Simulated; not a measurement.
**TlI: biaxial against axial strain and further scans**

Aim: for TlI, strain the cell in the xy plane and along z independently and measure how stiffly every I atom is held.

Method: DFT PBE+D3(BJ), scalar-relativistic, plane waves, PAW.

### Step 1. The system as given

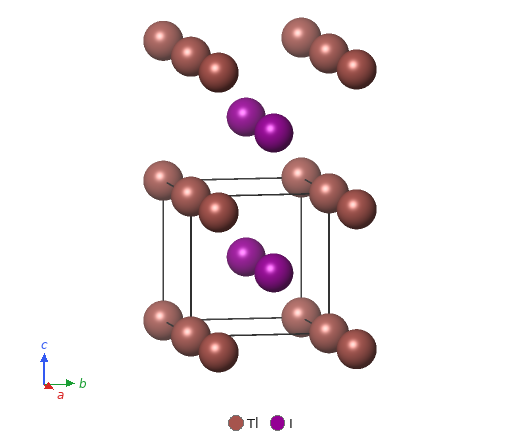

The starting structure, seen slightly off an axis (thallium brown, iodine purple). 2×1×2 cells are drawn. Atoms on the faces are drawn again on the opposite ones.

Coordinates:

```
CELL_PARAMETERS angstrom
4.19800 0.00000 0.00000
0.00000 4.19800 0.00000
0.00000 0.00000 4.19800
ATOMIC_POSITIONS crystal
Tl 0.00000 0.00000 0.00000
I 0.50000 0.50000 0.50000
```

The cell is taken as given, not relaxed at this level.

### Step 2. The reference cell

The reference gives a free energy of -18958.9225 eV, pressure -0.06 GPa, largest force 0.000 eV/Å and gap on the mesh 1.62 eV. It was computed beforehand with the settings of the runs below.

### Step 3. Setting up biaxial against axial strain

The cell is strained by p along both x and y and by q along z, with fractional coordinates fixed.

### Step 4. Point p = -0.080, q = -0.080

File input.yaml:

```yaml
crystal:
  lattice:
    - [3.86216, 0.0, 0.0]
    - [0.0, 3.86216, 0.0]
    - [0.0, 0.0, 3.86216]
  atoms:
    - { symbol: Tl, position: [0.0, 0.0, 0.0] }
    - { symbol: I, position: [0.5, 0.5, 0.5] }
basis:
  ecutwfc: 420
kpoints:
  mp_grid: { grid: [6, 6, 6] }
hamiltonian:
  xc: pbe
  dispersion: d3bj
scf:
  occupations: { method: gaussian, width: 0.05 }
output:
  forces: true
  stress: true
  eigenvalues: true
```

Run with:

```sh
dft run input.yaml --threads 1 --pin off --max-ram 1228MiB --backend cpu --events-out ev --progress --plain --runs-dir out
```

Standard output, shortened:

```text
Warning: RAYON_NUM_THREADS=1 ignored (pool sized by the plan → 1); use --threads N
[...]
Pseudopotentials: kind: paw
Pseudopotential: Tl, paw, valence charge 13, recommended cutoff 420 eV (normal), Tl.paw
Pseudopotential: I, paw, valence charge 17, recommended cutoff 420 eV (normal), I.paw
Functional definition: PBE
[...]
Crystal: 2 atoms, lattice volume = 57.609 Å³
Basis set: ecut = 420 eV, 1141 PW (Γ), exchange–correlation on 54×54×54 points (8 copies of the dense FFT grid, shifted against one another)
Bands: 19, of which v1, the nominal top of the filled ones, is band 15 counted from 1 (14 counted from 0)
Symmetry: 48 space group operations
Space group: Pm-3m (ITA 221), of the structure as read, at distance tolerance 3.9e-5 Å
k-points: 20 of 216
[...]
SCF iter   1: F=—  HF=-18958.556719 eV  |F-HF|=—  |Δ(HF+E_count)|=         —  Δρ=6.58e-4  dr2=1.45e-4  ethr=1.77e-3  ⟨swp⟩=7.2  Hψ=2093  notcnv=0
[...]
SCF iter   6: F=-18958.555192 eV  HF=-18958.555192 eV  |F-HF|=1.11e-7  |Δ(HF+E_count)|=   8.18e-8  Δρ=1.05e-5  dr2=8.79e-8  ethr=3.33e-10  ⟨swp⟩=5.5  Hψ=1649  notcnv=0
[...]
SCF converged after 6 iterations
Free energy (F): -18958.555192 eV
[...]
E sigma→0 (E₀):  -18958.555191 eV
Entropy (-TS):   -0.000002 eV (-0.001 meV/atom)
Fermi energy:    10.506978 eV
[...]
--- Forces (eV/Å), atoms counted from 1 ---
  atom   1  Tl    -0.00000000    -0.00000000    -0.00000000
  atom   2  I      0.00000000    -0.00000000    -0.00000000
[...]
--- Stress (GPa, compression-positive) ---
        9.402346       0.000000       0.000000
        0.000000       9.402346       0.000000
        0.000000       0.000000       9.402346
  P = ⅓ Tr σ = 9.4023 GPa (94.023 kbar)
--- Band table (eV; the first three rows and the last of 20) ---
  k-point 0: bands = ["-34.4479", "-34.4479", "-34.4471", "-34.4471", "-34.4471", "-3.2808", "-0.6843", "-0.6843", "-0.4555", "-0.4555", "-0.4555", "5.4938", "8.2286", "8.2286", "8.2286", "15.1751", "15.1751", "17.6408", "17.6408"]
[...]
```

Run time: 5.2 s. Hardware: 1 thread of an Arm CPU, shared host; peak memory 0.3 GiB.

### Step 5. p = -0.080, q = 0.000

input.yaml: that of step 4 with these lines changed.

```diff
@@ -4,3 +4,3 @@
     - [0.0, 3.86216, 0.0]
-    - [0.0, 0.0, 3.86216]
+    - [0.0, 0.0, 4.198]
   atoms:
```

Run with:

```sh
dft run input.yaml --threads 1 --pin off --max-ram 1228MiB --backend cpu --events-out ev --progress --plain --runs-dir out
```

Standard output, shortened:

```text
[...]
SCF converged after 6 iterations
Free energy (F): -18958.750088 eV
[...]
E sigma→0 (E₀):  -18958.750088 eV
Fermi energy:    9.306318 eV
[...]
--- Forces (eV/Å), atoms counted from 1 ---
  atom   1  Tl    -0.00000000     0.00000000     0.00000000
  atom   2  I      0.00000000     0.00000000     0.00000000
[...]
--- Stress (GPa, compression-positive) ---
        5.798533       0.000000       0.000000
        0.000000       5.798533       0.000000
        0.000000       0.000000       3.468178
  P = ⅓ Tr σ = 5.0217 GPa (50.217 kbar)
--- Band table (eV; the first three rows and the last of 40) ---
  k-point 0: bands = ["-35.5472", "-35.5410", "-35.5410", "-35.5233", "-35.5219", "-4.0773", "-1.9374", "-1.8671", "-1.7162", "-1.7162", "-1.7100", "4.0483", "6.5693", "7.4744", "7.4744", "13.8540", "14.3192", "15.5074", "16.0220"]
[...]
```

Run time: 11 s. Hardware: 1 thread of an Arm CPU, shared host; peak memory 0.33 GiB.

### Step 6. Changed: xc revpbe, n_extra_bands 4, lower_state_search off, ecutwfc left out

File input.yaml:

```yaml
crystal:
  lattice:
    - [3.86216, 0.0, 0.0]
    - [0.0, 3.86216, 0.0]
    - [0.0, 0.0, 4.198]
  atoms:
    - { symbol: Tl, position: [0.0, 0.0, 0.0] }
    - { symbol: I, position: [0.5, 0.5, 0.5] }
kpoints:
  mp_grid: { grid: [6, 6, 6] }
hamiltonian:
  xc: revpbe
  dispersion: d3bj
scf:
  occupations: { method: gaussian, width: 0.05 }
  n_extra_bands: 4
  lower_state_search: "off"
output:
  forces: true
  eigenvalues: true
  stress: true
```

Run with:

```sh
dft run input.yaml --threads 1 --pin off --max-ram 1228MiB --backend cpu --events-out ev --progress --plain --runs-dir out
```

Standard output, shortened:

```text
Warning: RAYON_NUM_THREADS=1 ignored (pool sized by the plan → 1); use --threads N
scf.n_extra_bands = 4 over 15 filled bands (N_el = 30.0): the run solves 19 bands
[...]
[... 3 set-up lines as earlier in the session ...]
Functional definition: revPBE
[...]
Crystal: 2 atoms, lattice volume = 62.619 Å³
Basis set: ecut = 420 eV, 1247 PW (Γ), exchange–correlation on 54×54×60 points (8 copies of the dense FFT grid, shifted against one another)
Bands: 19, of which v1, the nominal top of the filled ones, is band 15 counted from 1 (14 counted from 0)
Symmetry: 16 space group operations
Space group: P4/mmm (ITA 123), of the structure as read, at distance tolerance 4.0e-5 Å
k-points: 40 of 216
[...]
SCF iter   1: F=—  HF=-18976.437029 eV  |F-HF|=—  |Δ(HF+E_count)|=         —  Δρ=1.41e-3  dr2=1.35e-3  ethr=1.77e-3  ⟨swp⟩=6.7  Hψ=4021  notcnv=0
[...]
SCF iter   6: F=-18976.435326 eV  HF=-18976.435326 eV  |F-HF|=6.00e-9  |Δ(HF+E_count)|=   2.96e-7  Δρ=2.67e-6  dr2=3.18e-9  ethr=3.27e-10  ⟨swp⟩=4.0  Hψ=3591  notcnv=0
[...]
SCF converged after 6 iterations
Free energy (F): -18976.435326 eV
[...]
E sigma→0 (E₀):  -18976.435326 eV
Fermi energy:    9.421307 eV
[...]
--- Forces (eV/Å), atoms counted from 1 ---
  atom   1  Tl     0.00000000    -0.00000000     0.00000000
  atom   2  I      0.00000000     0.00000000     0.00000000
[...]
--- Stress (GPa, compression-positive) ---
        5.695646       0.000000       0.000000
        0.000000       5.695646       0.000000
        0.000000       0.000000       3.370957
  P = ⅓ Tr σ = 4.9208 GPa (49.208 kbar)
--- Band table (eV; the first three rows and the last of 40) ---
  k-point 0: bands = ["-35.4685", "-35.4624", "-35.4624", "-35.4449", "-35.4435", "-3.9757", "-1.8864", "-1.8161", "-1.6663", "-1.6663", "-1.6610", "4.1768", "6.6555", "7.5581", "7.5581", "13.9872", "14.4406", "15.6378", "16.1518"]
[...]
```

Run time: 8.6 s. Hardware: 1 thread of an Arm CPU, shared host; peak memory 0.33 GiB.

| run | ending | energy change | pressure (GPa) | gap (eV) | force (eV/Å) | cycles | time |
| --- | --- | --- | --- | --- | --- | --- | --- |
| step 5 | converged | - | 5.0 | 0.43 | 0.00 | 6 | 11 s |
| variant | converged | not comparable | 4.9 | 0.49 | 0.00 | 6 | 8.6 s |

A change of functional puts the total energy on another scale; the gap on the mesh goes from 0.43 to 0.49 eV. The search for lower states changed too.

### Step 7. Point p = -0.080, q = 0.080

input.yaml: that of step 5 with these lines changed.

```diff
@@ -4,3 +4,3 @@
     - [0.0, 3.86216, 0.0]
-    - [0.0, 0.0, 4.198]
+    - [0.0, 0.0, 4.53384]
   atoms:
```

Run with:

```sh
dft run input.yaml --threads 1 --pin off --max-ram 1228MiB --backend cpu --events-out ev --progress --plain --runs-dir out
```

Standard output, shortened:

```text
Warning: RAYON_NUM_THREADS=1 ignored (pool sized by the plan → 1); use --threads N
[...]
[... 4 set-up lines as earlier in the session ...]
[...]
Crystal: 2 atoms, lattice volume = 67.628 Å³
Basis set: ecut = 420 eV, 1319 PW (Γ), exchange–correlation on 54×54×64 points (8 copies of the dense FFT grid, shifted against one another)
Bands: 19, of which v1, the nominal top of the filled ones, is band 15 counted from 1 (14 counted from 0)
[... 1 set-up line as earlier in the session ...]
Space group: P4/mmm (ITA 123), of the structure as read, at distance tolerance 4.1e-5 Å
k-points: 40 of 216
[...]
SCF iter   1: F=—  HF=-18958.792043 eV  |F-HF|=—  |Δ(HF+E_count)|=         —  Δρ=5.34e-4  dr2=1.07e-4  ethr=1.77e-3  ⟨swp⟩=6.5  Hψ=3993  notcnv=0
[...]
SCF iter   6: F=-18958.790624 eV  HF=-18958.790624 eV  |F-HF|=2.97e-8  |Δ(HF+E_count)|=   2.24e-7  Δρ=5.60e-6  dr2=2.04e-8  ethr=3.33e-10  ⟨swp⟩=6.5  Hψ=3365  notcnv=0
[...]
SCF converged after 6 iterations
Free energy (F): -18958.790624 eV
[...]
E sigma→0 (E₀):  -18958.790624 eV
Fermi energy:    8.225398 eV
[...]
--- Forces (eV/Å), atoms counted from 1 ---
  atom   1  Tl    -0.00000000    -0.00000000     0.00000000
  atom   2  I      0.00000000    -0.00000000    -0.00000000
[...]
--- Stress (GPa, compression-positive) ---
        3.592025       0.000000       0.000000
        0.000000       3.592025      -0.000000
        0.000000      -0.000000      -0.649463
  P = ⅓ Tr σ = 2.1782 GPa (21.782 kbar)
--- Band table (eV; the first three rows and the last of 40) ---
  k-point 0: bands = ["-36.4390", "-36.4273", "-36.4273", "-36.3936", "-36.3918", "-4.7576", "-3.0736", "-2.9585", "-2.8481", "-2.8451", "-2.8451", "2.7333", "5.3136", "6.8400", "6.8400", "12.8901", "13.6215", "13.8203", "14.5848"]
[...]
```

It took 11 s on 1 thread of an Arm CPU, shared host; peak memory 0.34 GiB.

### Step 8. Variant: ecutwfc 25.7 Ry, lower_state_search standard

input.yaml: that of step 7 with these lines changed.

```diff
@@ -9,3 +9,3 @@
 basis:
-  ecutwfc: 420
+  ecutwfc: "25.7 Ry"
 kpoints:
@@ -17,5 +17,6 @@
   occupations: { method: gaussian, width: 0.05 }
+  lower_state_search: standard
 output:
   forces: true
+  eigenvalues: true
   stress: true
-  eigenvalues: true
```

Run with:

```sh
dft run input.yaml --threads 1 --pin off --max-ram 1228MiB --backend cpu --events-out ev --progress --plain --runs-dir out
```

Standard output, shortened:

```text
Warning: basis.ecutwfc = 349.6663132609458 eV is below the records' recommended 420 eV, and the density's cutoff is lower with it unless basis.ecutrho_ratio is high enough to keep the records' density cutoff: compare with a run at a higher cutoff
Warning: RAYON_NUM_THREADS=1 ignored (pool sized by the plan → 1); use --threads N
[...]
[... 4 set-up lines as earlier in the session ...]
[...]
Crystal: 2 atoms, lattice volume = 67.628 Å³
Basis set: ecut = 349.6663132609458 eV, 969 PW (Γ), exchange–correlation on 48×48×60 points (8 copies of the dense FFT grid, shifted against one another)
Bands: 19, of which v1, the nominal top of the filled ones, is band 15 counted from 1 (14 counted from 0)
[... 2 set-up lines as earlier in the session ...]
k-points: 40 of 216
[...]
SCF iter   1: F=—  HF=-18958.787578 eV  |F-HF|=—  |Δ(HF+E_count)|=         —  Δρ=5.33e-4  dr2=1.01e-4  ethr=1.77e-3  ⟨swp⟩=6.5  Hψ=3952  notcnv=0
[...]
SCF iter   6: F=-18958.785973 eV  HF=-18958.785973 eV  |F-HF|=2.67e-8  |Δ(HF+E_count)|=   1.88e-7  Δρ=5.34e-6  dr2=1.96e-8  ethr=3.33e-10  ⟨swp⟩=6.5  Hψ=3421  notcnv=0
[...]
SCF converged after 6 iterations
Free energy (F): -18958.785973 eV
[...]
E sigma→0 (E₀):  -18958.785973 eV
Fermi energy:    8.225495 eV
[...]
--- Forces (eV/Å), atoms counted from 1 ---
  atom   1  Tl    -0.00000000     0.00000000     0.00000000
  atom   2  I      0.00000000    -0.00000000    -0.00000000
[...]
--- Stress (GPa, compression-positive) ---
        3.593786       0.000000       0.000000
        0.000000       3.593786      -0.000000
        0.000000      -0.000000      -0.648781
  P = ⅓ Tr σ = 2.1796 GPa (21.796 kbar)
--- Band table (eV; the first three rows and the last of 40) ---
  k-point 0: bands = ["-36.4403", "-36.4287", "-36.4287", "-36.3950", "-36.3930", "-4.7569", "-3.0740", "-2.9588", "-2.8484", "-2.8454", "-2.8454", "2.7333", "5.3138", "6.8402", "6.8402", "12.8929", "13.6241", "13.8207", "14.5851"]
[...]
```

Run time: 6.1 s. Hardware: 1 thread of an Arm CPU, shared host; peak memory 0.32 GiB.

| run | ending | energy change | pressure (GPa) | gap (eV) | force (eV/Å) | cycles | time |
| --- | --- | --- | --- | --- | --- | --- | --- |
| step 7 | converged | 0 | 2.2 | 0.70 | 0.00 | 6 | 11 s |
| variant | converged | +2.3 meV/atom | 2.2 | 0.70 | 0.00 | 6 | 6.1 s |

Changing the cutoff and search for lower states moves the energy by +2.3 meV/atom. The log warns that the cutoff is under what these potentials recommend, so the shift holds truncation error. Cost: 6.1 s against 11 s.

### Step 9. p = 0.000, q = -0.080

input.yaml: that of step 7 with these lines changed.

```diff
@@ -2,5 +2,5 @@
   lattice:
-    - [3.86216, 0.0, 0.0]
-    - [0.0, 3.86216, 0.0]
-    - [0.0, 0.0, 4.53384]
+    - [4.198, 0.0, 0.0]
+    - [0.0, 4.198, 0.0]
+    - [0.0, 0.0, 3.86216]
   atoms:
```

Run with:

```sh
dft run input.yaml --threads 1 --pin off --max-ram 1228MiB --backend cpu --events-out ev --progress --plain --runs-dir out
```

Standard output, shortened:

```text
Warning: RAYON_NUM_THREADS=1 ignored (pool sized by the plan → 1); use --threads N
[...]
[... 4 set-up lines as earlier in the session ...]
[...]
Crystal: 2 atoms, lattice volume = 68.064 Å³
Basis set: ecut = 420 eV, 1313 PW (Γ), exchange–correlation on 60×60×54 points (8 copies of the dense FFT grid, shifted against one another)
Bands: 19, of which v1, the nominal top of the filled ones, is band 15 counted from 1 (14 counted from 0)
[... 2 set-up lines as earlier in the session ...]
k-points: 40 of 216
[...]
SCF iter   1: F=—  HF=-18958.863201 eV  |F-HF|=—  |Δ(HF+E_count)|=         —  Δρ=6.28e-4  dr2=3.33e-4  ethr=1.77e-3  ⟨swp⟩=6.6  Hψ=4007  notcnv=0
[...]
SCF iter   6: F=-18958.861691 eV  HF=-18958.861691 eV  |F-HF|=7.29e-9  |Δ(HF+E_count)|=   5.88e-8  Δρ=3.81e-6  dr2=8.73e-9  ethr=3.33e-10  ⟨swp⟩=5.9  Hψ=3237  notcnv=0
[...]
SCF converged after 6 iterations
Free energy (F): -18958.861691 eV
[...]
E sigma→0 (E₀):  -18958.861691 eV
Fermi energy:    7.971773 eV
[...]
--- Forces (eV/Å), atoms counted from 1 ---
  atom   1  Tl    -0.00000000    -0.00000000     0.00000000
  atom   2  I      0.00000000     0.00000000     0.00000000
[...]
--- Stress (GPa, compression-positive) ---
        1.145435       0.000000       0.000000
        0.000000       1.145435       0.000000
        0.000000       0.000000       3.726867
  P = ⅓ Tr σ = 2.0059 GPa (20.059 kbar)
--- Band table (eV; the first three rows and the last of 40) ---
  k-point 0: bands = ["-36.5551", "-36.5545", "-36.5351", "-36.5351", "-36.5295", "-4.8338", "-3.0680", "-2.9928", "-2.8863", "-2.8808", "-2.8808", "2.8211", "5.8854", "5.8854", "6.7535", "12.7169", "13.3457", "13.9674", "13.9674"]
[...]
```

Wall time 11 s (1 thread of an Arm CPU, shared host); peak memory 0.34 GiB.

### Step 10. Point p = 0.000, q = 0.080

input.yaml: that of step 9 with these lines changed.

```diff
@@ -4,3 +4,3 @@
     - [0.0, 4.198, 0.0]
-    - [0.0, 0.0, 3.86216]
+    - [0.0, 0.0, 4.53384]
   atoms:
@@ -21 +21,5 @@
   eigenvalues: true
+  write_density: true
+  write_potential: true
+  elf: true
+  volumetric_format: npy
```

Run with:

```sh
dft run input.yaml --threads 1 --pin off --max-ram 1228MiB --backend cpu --events-out ev --progress --plain --runs-dir out
```

Standard output, shortened:

```text
Warning: RAYON_NUM_THREADS=1 ignored (pool sized by the plan → 1); use --threads N
[...]
[... 4 set-up lines as earlier in the session ...]
[...]
Crystal: 2 atoms, lattice volume = 79.901 Å³
Basis set: ecut = 420 eV, 1563 PW (Γ), exchange–correlation on 60×60×64 points (8 copies of the dense FFT grid, shifted against one another)
Bands: 19, of which v1, the nominal top of the filled ones, is band 15 counted from 1 (14 counted from 0)
[... 1 set-up line as earlier in the session ...]
Space group: P4/mmm (ITA 123), of the structure as read, at distance tolerance 4.3e-5 Å
k-points: 40 of 216
[...]
SCF iter   1: F=—  HF=-18958.909708 eV  |F-HF|=—  |Δ(HF+E_count)|=         —  Δρ=5.15e-4  dr2=2.17e-4  ethr=1.77e-3  ⟨swp⟩=7.0  Hψ=4034  notcnv=0
[...]
SCF iter   6: F=-18958.908822 eV  HF=-18958.908822 eV  |F-HF|=1.68e-8  |Δ(HF+E_count)|=   2.41e-7  Δρ=4.89e-6  dr2=1.78e-8  ethr=3.33e-10  ⟨swp⟩=8.1  Hψ=5805  notcnv=0
WARN: dispersion: an atom stands within reach of a switch of its C6 between two reference coordination numbers of its element: through that C6 alone, e_disp changes by 0.025 eV or more while the distances to its neighbours run over a stretch of 0.05 Å that contains this geometry (sites [...]
SCF converged after 6 iterations
Free energy (F): -18958.908822 eV
[...]
E sigma→0 (E₀):  -18958.908822 eV
Fermi energy:    6.141343 eV
[...]
--- Forces (eV/Å), atoms counted from 1 ---
  atom   1  Tl    -0.00000000     0.00000000     0.00000000
  atom   2  I      0.00000000    -0.00000000    -0.00000000
[...]
--- Stress (GPa, compression-positive) ---
        1.440615       0.000000       0.000000
        0.000000       1.440615      -0.000000
        0.000000      -0.000000      -0.151103
  P = ⅓ Tr σ = 0.9100 GPa (9.100 kbar)
--- Band table (eV; the first three rows and the last of 40) ---
  k-point 0: bands = ["-38.2368", "-38.2317", "-38.2317", "-38.2154", "-38.2154", "-6.1587", "-5.0508", "-5.0050", "-4.9436", "-4.9362", "-4.9362", "0.7750", "4.0917", "4.6876", "4.6876", "11.0381", "11.1692", "11.4377", "11.5573"]
[...]
```

Run time: 13 s. Hardware: 1 thread of an Arm CPU, shared host; peak memory 0.34 GiB.

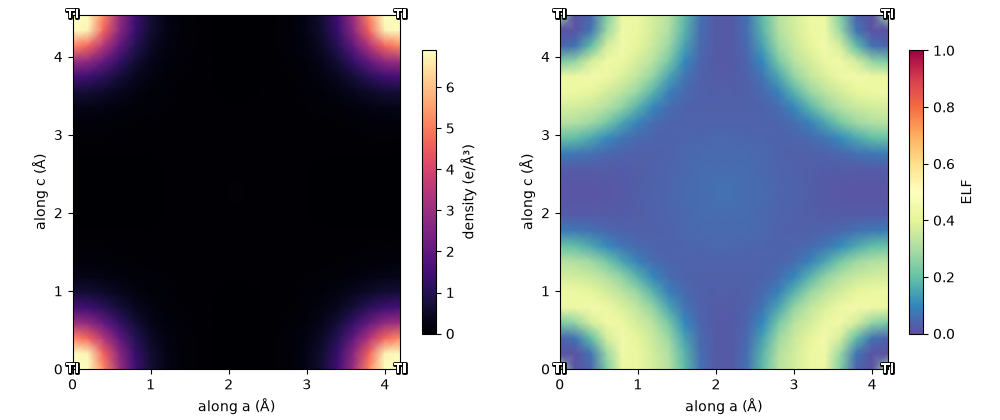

Density (left) and ELF (right) in a lattice plane of the grid's cell (edges 4.20 and 4.53 Å, at 0.000 of the third edge), which holds Tl. Only atoms in the plane are labelled; the density scale stops at 6.89 e/Å³. Both are smooth fields of the valence electrons: close to the nuclei they are not physical.

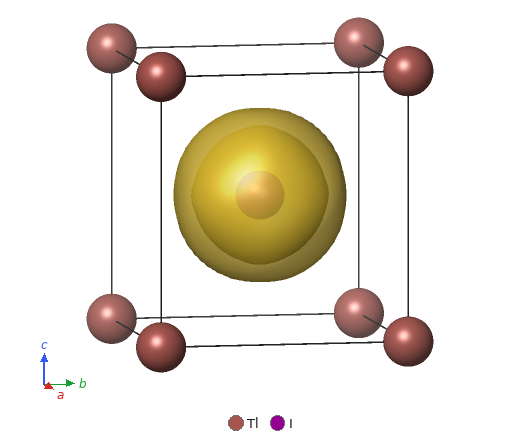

Surface of ELF = 0.71, drawn in one cell.

The highest ELF values outside the cores: 0.77 beside I, off the lines to its neighbours, 1.3 Å from I.

### Step 11. Point p = 0.080, q = -0.080

input.yaml: that of step 10 with these lines changed.

```diff
@@ -2,5 +2,5 @@
   lattice:
-    - [4.198, 0.0, 0.0]
-    - [0.0, 4.198, 0.0]
-    - [0.0, 0.0, 4.53384]
+    - [4.53384, 0.0, 0.0]
+    - [0.0, 4.53384, 0.0]
+    - [0.0, 0.0, 3.86216]
   atoms:
@@ -21,5 +21 @@
   eigenvalues: true
-  write_density: true
-  write_potential: true
-  elf: true
-  volumetric_format: npy
```

Run with:

```sh
dft run input.yaml --threads 1 --pin off --max-ram 1228MiB --backend cpu --events-out ev --progress --plain --runs-dir out
```

Standard output, shortened:

```text
[...]
SCF converged after 6 iterations
Free energy (F): -18958.815166 eV
[...]
E sigma→0 (E₀):  -18958.815166 eV
Fermi energy:    6.295575 eV
[...]
--- Forces (eV/Å), atoms counted from 1 ---
  atom   1  Tl     0.00000000     0.00000000     0.00000000
  atom   2  I     -0.00000000    -0.00000000     0.00000000
[...]
--- Stress (GPa, compression-positive) ---
       -0.393801       0.000000       0.000000
        0.000000      -0.393801       0.000000
        0.000000       0.000000       4.282106
  P = ⅓ Tr σ = 1.1648 GPa (11.648 kbar)
--- Band table (eV; the first three rows and the last of 40) ---
  k-point 0: bands = ["-38.1390", "-38.1385", "-38.1023", "-38.1023", "-38.0914", "-6.0991", "-5.0848", "-4.9605", "-4.9117", "-4.9117", "-4.9086", "0.7025", "4.1612", "4.1612", "5.5596", "10.8298", "11.0494", "11.0494", "12.0455"]
[...]
```

It took 14 s on 1 thread of an Arm CPU, shared host; peak memory 0.35 GiB.

### Step 12. At p = 0.080, q = 0.000

input.yaml: that of step 11 with these lines changed.

```diff
@@ -4,3 +4,3 @@
     - [0.0, 4.53384, 0.0]
-    - [0.0, 0.0, 3.86216]
+    - [0.0, 0.0, 4.198]
   atoms:
```

Run with:

```sh
dft run input.yaml --threads 1 --pin off --max-ram 1228MiB --backend cpu --events-out ev --progress --plain --runs-dir out
```

Standard output, shortened:

```text
[...]
SCF converged after 6 iterations
Free energy (F): -18958.867168 eV
[...]
E sigma→0 (E₀):  -18958.867168 eV
Fermi energy:    5.375538 eV
[...]
--- Forces (eV/Å), atoms counted from 1 ---
  atom   1  Tl    -0.00000000     0.00000000     0.00000000
  atom   2  I      0.00000000     0.00000000     0.00000000
[...]
--- Stress (GPa, compression-positive) ---
       -2.057545       0.000000       0.000000
        0.000000      -2.057545       0.000000
        0.000000       0.000000      -0.415234
  P = ⅓ Tr σ = -1.5101 GPa (-15.101 kbar)
--- Band table (eV; the first three rows and the last of 40) ---
  k-point 0: bands = ["-38.9364", "-38.9361", "-38.9200", "-38.9200", "-38.9146", "-6.7387", "-5.9373", "-5.8909", "-5.8453", "-5.8453", "-5.8381", "-0.0910", "3.5933", "3.5933", "4.1615", "10.0709", "10.0709", "10.2373", "10.5812"]
[...]
```

Wall time 11 s (1 thread of an Arm CPU, shared host); peak memory 0.35 GiB.

(Part 1 of 2 ends here.)
